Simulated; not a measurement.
# ZnS (Wurtzite-2H, P6_3mc) under uniaxial strain along c, part 2 of 3

Wanted: the shifts of the zone-centre modes of ZnS (Wurtzite-2H, P6_3mc) with strain.

DFT LDA, scalar-relativistic, plane waves, PAW; PAW set soft_1.

So far: The starting structure; Relaxation.

The database entry behind the starting cell differs from later determinations by our own check (about 0.4 % short), so it need not match the best structure at ambient conditions.

## 3. Tight relaxation

A first tight relaxation and response on 9×9×6 k points, not shown, drew a warning on the mesh, so the tight relaxation is repeated on 12×12×8 points.

input.yaml reads:

```yaml
crystal:
  lattice:
    - [3.7381579103, 0.0, 0.0]
    - [-1.8690789551, 3.2373397137, 0.0]
    - [0.0, 0.0, 6.142845047]
  atoms:
    - { symbol: S, position: [0.3333333333, 0.6666666667, 0.3794072714] }
    - { symbol: S, position: [0.6666666667, 0.3333333333, 0.8794072714] }
    - { symbol: Zn, position: [0.3333333333, 0.6666666667, 0.0055927286] }
    - { symbol: Zn, position: [0.6666666667, 0.3333333333, 0.5055927286] }
kpoints:
  mp_grid: { grid: [12, 12, 8] }
hamiltonian:
  xc: lda
  pseudopotentials: { kind: paw, paw: { folder: soft_1 }, xc_functional: pbe }
scf:
  occupations: { method: fixed }
output:
  forces: true
  stress: true
  eigenvalues: true
relax:
  adjacent_minimum: "off"
  f_tol: 0.001
  max_steps: 60
  cell: { stress_tol: 0.01 }
```

The run is started by

```
$ dft run input.yaml --threads 4 --pin off --max-ram 16384MiB --backend cpu --events-out ev --progress --plain --runs-dir out
```

Numbers of over 12 decimals in the logs are rounded to 6 here.

Output:

```text
[...]
Crystal: 4 atoms, lattice volume = 74.339 Å³
Basis set: ecut = 420 eV, 1449 PW (Γ)
Bands: 22, of which v1, the nominal top of the filled ones, is band 18 counted from 1 (17 counted from 0)
Symmetry: 12 space group operations
[...]
k-points: 95 of 1152 (time reversal used)
[...]
cell:  # Å, volume = 74.3388 Å³
    - [3.738158, -2.8867433601979286e-11, 0.0]
    - [-1.869079, 3.237340, 0.0]
    - [0.0, 0.0, 6.142845047]
  atoms:
    - { symbol: S, position: [0.333333, 0.666667, 0.379407] }
    - { symbol: S, position: [0.666667, 0.333333, 0.8794072714] }
    - { symbol: Zn, position: [0.333333, 0.666667, 0.00559273] }
    - { symbol: Zn, position: [0.666667, 0.333333, 0.5055927286] }
[key lines of the parts left out:]
SCF converged after 8 iterations
Free energy (F): -8234.872514 eV
Fermi energy:    6.314157 eV
P = ⅓ Tr σ = -0.0028 GPa (-0.028 kbar)
```

It took 11 s on 4 threads of Arm Neoverse V2, shared host; peak memory 0.47 GiB; 42 s of CPU time.

Little changed from the start: no atom moved by 0.005 Å and no cell edge by 0.1 %.

Numbers from this step:

```yaml
pressure: -0.002847 GPa
```

The largest force component left is 0.24 meV/Å and the pressure is -0.003 GPa, within the tolerances set. The cell now holds 18.58 Å³/atom.

## 4. Zone-centre response at rest

The modes at rest are the reference of the series, and the response to a field gives the dielectric tensor and the Born charges.

input.yaml: that of step 3 with these lines changed.

```diff
@@ -18,9 +18,6 @@
 output:
-  forces: true
-  stress: true
   eigenvalues: true
-relax:
-  adjacent_minimum: "off"
-  f_tol: 0.001
-  max_steps: 60
-  cell: { stress_tol: 0.01 }
+phonons:
+  method: dfpt
+  dielectric: true
+  rigid_motions: translations
```

Output:

```text
[...]
Crystal: 4 atoms, lattice volume = 74.339 Å³
Basis set: ecut = 420 eV, 1449 PW (Γ), exchange–correlation on 50×50×96 points (8 copies of the dense FFT grid, shifted against one another)
Bands: 22, of which v1, the nominal top of the filled ones, is band 18 counted from 1 (17 counted from 0)
Symmetry: 12 space group operations
k-points: 320 of 1152 (irreducible under 2 space group operations, time reversal used)
[...]
SCF iter   1: F=—  HF=-8235.082232 eV  |F-HF|=—  |Δ(HF+E_count)|=         —  Δρ=3.82e-2  dr2=6.78e-1  ethr=3.10e-3  ⟨swp⟩=5.0  Hψ=34841  notcnv=0  defer=612
[...]
SCF iter  10: F=-8234.872515 eV  HF=-8234.872515 eV  |F-HF|=1.09e-11  |Δ(HF+E_count)|=  4.64e-10  Δρ=3.33e-7  dr2=6.68e-11  ethr=1.00e-12  ⟨swp⟩=8.5  Hψ=58960  notcnv=0
SCF 1 converged in 10 iterations: F = -8234.872515 eV  dr2 = 6.68e-11
[...]
DFPT response loops at Γ: preconditioner auto → Resta (q_TF=auto, 2.418 Å⁻¹)  ε∞=5.2 (no band partly filled); β = 1.00, the filter's whole step (`scf.mixing.beta` (0.50) is not read by the response loops at its default; to damp them type it under 1.00, their step now; it binds the ground state too); Broyden in place of MSR1
── the response to a field inside a basis, on 12×12×8 k-points: an SCF that follows is theirs, and a resumed run solves both again ──
Bands: 19, of which v1, the nominal top of the filled ones, is band 18 counted from 1 (17 counted from 0)
k-points: 168 of 1152 (irreducible under 4 space group operations, time reversal used)
[...]
Eigensolver: Dense (168 Hₖ)
SCF iter   1: F=—  HF=-8234.869767 eV  |F-HF|=—  |Δ(HF+E_count)|=         —  Δρ=1.42e-4  dr2=2.27e-6  ethr=1.00e-1
[...]
SCF iter   4: F=-8234.869768 eV  HF=-8234.869768 eV  |F-HF|=1.44e-8  |Δ(HF+E_count)|=   1.98e-7  Δρ=5.36e-6  dr2=5.01e-9  ethr=2.72e-10
SCF 1 converged in 4 iterations: F = -8234.869768 eV  dr2 = 5.01e-9
[...]
SCF converged after 10 iterations
Free energy (F): -8234.872515 eV
[...]
Internal energy: -8234.872515 eV  (E = F + TS)
E sigma→0 (E₀):  -8234.872515 eV
Fermi energy:    6.314156 eV
[...]
--- Band table (eV; the first three rows and the last of 320) ---
  k-point 0: bands = [... 14 lower, 5.3240, 6.2107, 6.3142, 6.3142, 8.5001, 9.3041, 12.4038, 12.4038]
  k-point 1: bands = [... 14 lower, 5.3583, 5.8276, 6.2723, 6.2723, 8.8359, 9.3443, 12.4267, 12.4267]
  k-point 2: bands = [... 14 lower, 5.4571, 5.4571, 6.1553, 6.1553, 9.4329, 9.4611, 12.3546, 12.5049]
  k-point 319: bands = [... 14 lower, 3.4891, 3.4891, 4.6831, 4.6831, 10.6358, 10.6358, 12.5182, 12.5182]
--- Phonons (Γ-DFPT): 4 representative perturbations + reference, on 320 of 1152 k-points (Σ response iterations 12) ---
  k mesh reduced under 2 symmetry operations, with k and −k counted as one. Each operation leaves every solved perturbation unchanged. A smaller set is not considered because the run solves the response to a homogeneous field
  ASR residual: 2.318e-4 → 0.000e0 eV/Å²; symmetrization residual: 1.386e-5 eV/Å²
  ASR residual per site (eV/Å²): 1.26e-4 1.26e-4 2.32e-4 2.32e-4
  Γ frequencies (cm⁻¹): 0.00 0.00 0.00 70.57 70.57 199.81 289.37 293.46 293.46 299.12 299.12 348.89
  ε∞ (high-frequency dielectric tensor):
        6.059317    -0.000000     0.000000
       -0.000000     6.059317     0.000000
        0.000000     0.000000     6.191777
  ε⁰ (static dielectric tensor: ions relaxed, cell fixed):
        8.458309    -0.000000     0.000000
       -0.000000     8.458309    -0.000000
        0.000000    -0.000000     8.957164
  ε⁰ − ε∞ (ionic part):
        2.398993     0.000000    -0.000000
        0.000000     2.398993    -0.000000
       -0.000000    -0.000000     2.765387
  softest optical mode at Γ: 70.57 cm⁻¹; the repairs (sum rule, projections) moved no ω² at Γ by more than (1.57 cm⁻¹)²
  Born effective charges Z* (e; rows j = field, columns β = displacement):
    site 0:
        -1.83221   -0.00000   -0.00000
        -0.00000   -1.83221    0.00000
        -0.00000    0.00000   -1.93976
    site 1:
        -1.83221   -0.00000   -0.00000
        -0.00000   -1.83221   -0.00000
        -0.00000   -0.00000   -1.93976
    site 2:
         1.83221    0.00000    0.00000
         0.00000    1.83221    0.00000
         0.00000    0.00000    1.93976
    site 3:
         1.83221    0.00000    0.00000
         0.00000    1.83221   -0.00000
         0.00000   -0.00000    1.93976
  Z* charge neutrality: 2.992e-4 e pre-enforcement
  solved inside a basis spanned on kpoints, on 12×12×8 k-points, its susceptibility summed on 16×16×8: ε∞ is read to err by 2.0e-2, Z* by 1.3e-2 e (field_mesh: kpoints solves on kpoints); Z* is corrected for what the basis lacks
  optical modes at Γ without the LO–TO term, one row a degenerate level:
      ω (cm⁻¹)  modes    IR ((D/Å)²/amu)
         70.57      2             0.0000
        199.81      1             0.0000
        289.37      1             8.0708
        293.46      2            14.4014
        299.12      2             0.0000
        348.89      1             0.0000
  optical modes at Γ + LO–TO along q̂ = [1.0000, 0.0000, 0.0000]:
      ω (cm⁻¹)  modes    IR ((D/Å)²/amu)
         70.57      2             0.0000
        199.81      1             0.0000
        289.37      1             8.0708
        293.46      1             7.2007
        299.12      2             0.0000
        346.72      1             7.2007
        348.89      1             0.0000
  optical modes at Γ + LO–TO along q̂ = [0.0000, 1.0000, 0.0000]:
      ω (cm⁻¹)  modes    IR ((D/Å)²/amu)
         70.57      2             0.0000
        199.81      1             0.0000
        289.37      1             8.0708
        293.46      1             7.2007
        299.12      2             0.0000
        346.72      1             7.2007
        348.89      1             0.0000
  optical modes at Γ + LO–TO along q̂ = [0.0000, 0.0000, 1.0000]:
      ω (cm⁻¹)  modes    IR ((D/Å)²/amu)
         70.57      2             0.0000
        199.81      1             0.0000
        293.46      2            14.4014
        299.12      2             0.0000
        348.04      1             8.0708
        348.89      1             0.0000
```

Wall time 2.6 min (4 threads); peak memory 2.4 GiB.

In the SCF lines HF is the Harris–Foulkes energy and dr2 the Hartree energy of the density residual, in eV; the loop may stop once dr2 is under the threshold and the program's other checks hold. Hψ counts applications of the Hamiltonian.

This step gave:

* sum-rule residual before enforcement: 2.32e-4 eV/Å²
* miss of the charge sum rule: 2.99e-4 e
* estimated error of the dielectric tensor: 0.02007
* estimated error of the Born charges: 0.01325 e
* point group: 6mm
* highest optical mode at the zone centre (no LO-TO term): 348.9 cm⁻¹
* lowest optical zone-centre mode: 70.57 cm⁻¹
* mean high-frequency dielectric constant: 6.103
* largest Born charge (third of the trace): -1.868 e
* mean static dielectric constant: 8.625
* top of the zone-centre spectrum with the field: 348.9 cm⁻¹

Without the LO-TO term. Patterns of degenerate modes are one choice out of their space. The modes at Γ (shares of kinetic energy by element, %):

| mode | frequency (cm⁻¹) | symmetry | S % | Zn % |
| --- | --- | --- | --- | --- |
| 1 | 0.0 | acoustic | 33 | 67 |
| 2 | 0.0 | acoustic | 33 | 67 |
| 3 | 0.0 | acoustic | 33 | 67 |
| 4 | 70.6 | E2 | 26 | 74 |
| 5 | 70.6 | E2 | 26 | 74 |
| 6 | 199.8 | B1 | 4 | 96 |
| 7 | 289.4 | A1 | 67 | 33 |
| 8 | 293.5 | E1 | 67 | 33 |
| 9 | 293.5 | E1 | 67 | 33 |
| 10 | 299.1 | E2 | 74 | 26 |
| 11 | 299.1 | E2 | 74 | 26 |
| 12 | 348.9 | B1 | 96 | 4 |

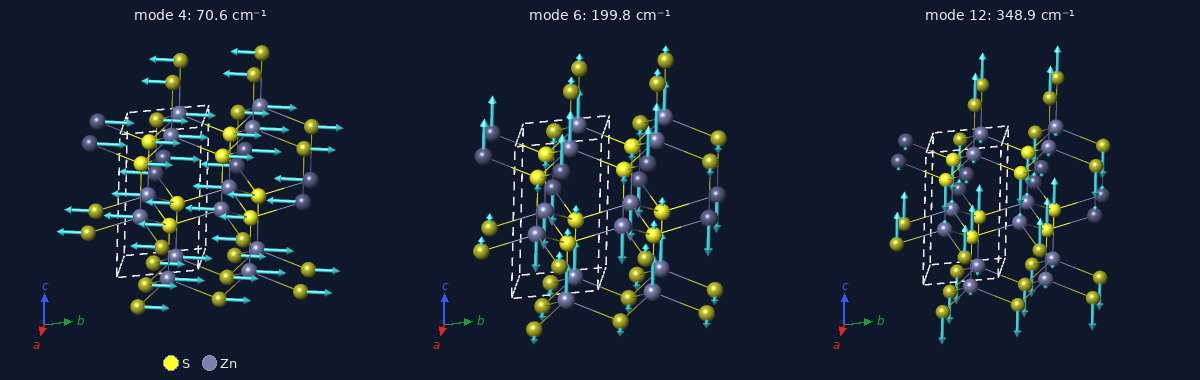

Displacement patterns of modes 4, 6 and 12 at Γ; arrows are exaggerated. 2×2×1 cells are drawn. Some periodic images of atoms are drawn too.

Optical modes at the zone centre, without and with the macroscopic field of the longitudinal modes; each column is sorted by frequency, so a row need not hold one and the same mode. Modes with and without the field, by row:

| rank among optical modes | no field (cm⁻¹) | q along (1, 0, 0) (cm⁻¹) | q along (0, 0, 1) (cm⁻¹) |
| --- | --- | --- | --- |
| 1 | 70.6 | 70.6 | 70.6 |
| 2 | 70.6 | 70.6 | 70.6 |
| 3 | 199.8 | 199.8 | 199.8 |
| 4 | 289.4 | 289.4 | 293.5 |
| 5 | 293.5 | 293.5 | 293.5 |
| 6 | 293.5 | 299.1 | 299.1 |
| 7 | 299.1 | 299.1 | 299.1 |
| 8 | 299.1 | 346.7 | 348 |
| 9 | 348.9 | 348.9 | 348.9 |

Born charge (rows field, columns displacement) (e), principal values of the symmetric part by kind of site:

| atom | atoms with these values | low | middle | high | mean |
| --- | --- | --- | --- | --- | --- |
| S1 | 2 | -1.94 | -1.83 | -1.83 | -1.87 |
| Zn3 | 2 | 1.83 | 1.83 | 1.94 | 1.87 |

In full for Zn3:

```
1.83 0.00 0.00
0.00 1.83 0.00
0.00 0.00 1.94
```

High-frequency dielectric tensor:

```
6.06 0.00 0.00
0.00 6.06 0.00
0.00 0.00 6.19
```

Static dielectric tensor (ions relaxed, fixed cell):

```
8.46 0.00 0.00
0.00 8.46 0.00
0.00 0.00 8.96
```

Transverse modes. Infrared lines, with heights relative to the strongest:

| position (cm⁻¹) | label | relative intensity |
| --- | --- | --- |
| 71 | E2 | 0.0 |
| 200 | B1 | 0.0 |
| 289 | A1 | 56 |
| 294 | E1 | 100 |
| 299 | E2 | 0.0 |
| 349 | B1 | 0.0 |

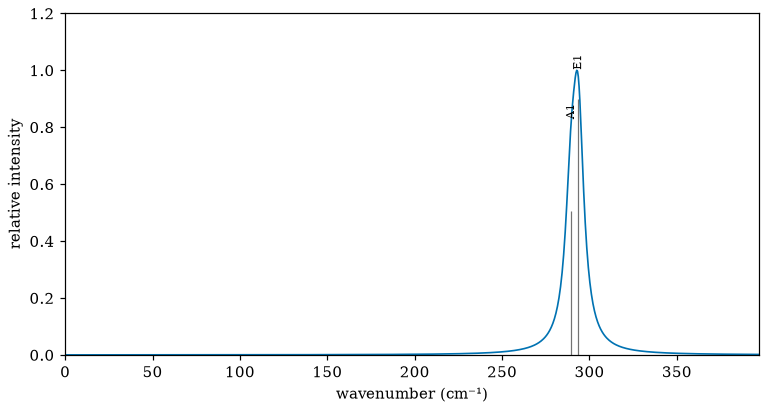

The infrared spectrum, broadened with Lorentzians of width 8 cm⁻¹; bars mark the lines.

Before it was imposed, the acoustic sum rule was missed by 2.3e-4 eV/Å² and the charge sum rule by 3.0e-4 e. Small misses are needed for a sound result but don't prove that mesh and cutoff are converged. The lowest optical mode is real, 70.6 cm⁻¹.

## 5. A member of the series: uniaxial strain of +4 % along c

The cell takes a uniaxial strain of +4 % along c. The strained length and the angles are held, while the rest of the cell and the atoms relax.

input.yaml, the sections that differ from step 4:

```yaml
crystal:
  lattice:
    - [3.7116182767, 0.0, 0.0]
    - [-1.8558091384, 3.2143557168, 0.0]
    - [0.0, 0.0, 6.388558849]
  atoms:
    - { symbol: S, position: [0.333333334, 0.666666666, 0.3763091216] }
    - { symbol: S, position: [0.666666666, 0.333333334, 0.8763091216] }
    - { symbol: Zn, position: [0.333333333, 0.666666667, 0.0086908784] }
    - { symbol: Zn, position: [0.666666667, 0.333333333, 0.5086908784] }
output:
  forces: true
  stress: true
  eigenvalues: true
relax:
  adjacent_minimum: "off"
  f_tol: 0.001
  max_steps: 60
  cell: { stress_tol: 0.01, fix: [c, angles] }
# kpoints, hamiltonian, scf: as in step 4
# phonons: removed
```

Output:

```text
[...]
--- Relaxed structure (4 steps of the walk, 4 accepted, 1 SCFs on fresh bases) ---
[...]
cell:  # Å, volume = 75.8894 Å³
    - [3.703598, 2.8805201090608095e-11, 0]
    - [-1.851799, 3.207410, 0]
    - [0, 0, 6.388558849]
  atoms:
    - { symbol: S, position: [0.333333, 0.666667, 0.375468] }
    - { symbol: S, position: [0.666667, 0.333333, 0.875468] }
    - { symbol: Zn, position: [0.333333, 0.666667, 0.00953195] }
    - { symbol: Zn, position: [0.666667, 0.333333, 0.509532] }
[key lines of the parts left out:]
SCF converged after 7 iterations
Free energy (F): -8234.822081 eV
Fermi energy:    6.124472 eV
P = ⅓ Tr σ = -1.8210 GPa (-18.210 kbar)
```

Run time: 51 s. Hardware: 4 threads; peak memory 0.65 GiB.

The steps of the relaxation:

| step | energy less that of the first step (eV) | largest force component (eV/Å) | pressure (GPa) | volume (Å³) |
| --- | --- | --- | --- | --- |
| 1 | 0.0000 | 0.0428 | -2.10 | 76.22 |
| 2 | -0.0006 | 0.0317 | -1.91 | 76.01 |
| 3 | -0.0009 | 0.0069 | -1.79 | 75.87 |
| 4 | -0.0009 | 0.0000 | -1.82 | 75.89 |
| 5* | -0.0007 | 0.0000 | -1.82 | 75.89 |

Relaxation steps marked * repeat the geometry before them on a plane-wave basis chosen anew for their cell, so energy and pressure can jump there.

| conventional cell, symmetrised | before | after | change |
| --- | --- | --- | --- |
| a (Å) | 3.712 | 3.704 | -0.2 % |
| b (Å) | 3.712 | 3.704 | -0.2 % |
| c (Å) | 6.389 | 6.389 | +0.0 % |
| volume (Å³/atom) | 19.05 | 18.97 | -0.4 % |

Numbers from this step:

```
pressure          : -1.821 GPa
gap on the k-mesh : 1.884 eV
volume per atom   : 18.97 Å³
```

The largest force component left is 0.014 meV/Å.

[end of part 2 of 3]

[Logs are printed without paths, hosts, clocks, repeated set-up lines and the standing remarks that a program may print on its own settings, such as how far it seeks lower states.]

[Hosts, paths, dates, database ids (printed as entryN), source tags and the programs' standing remarks are cut or masked in the printed files.]
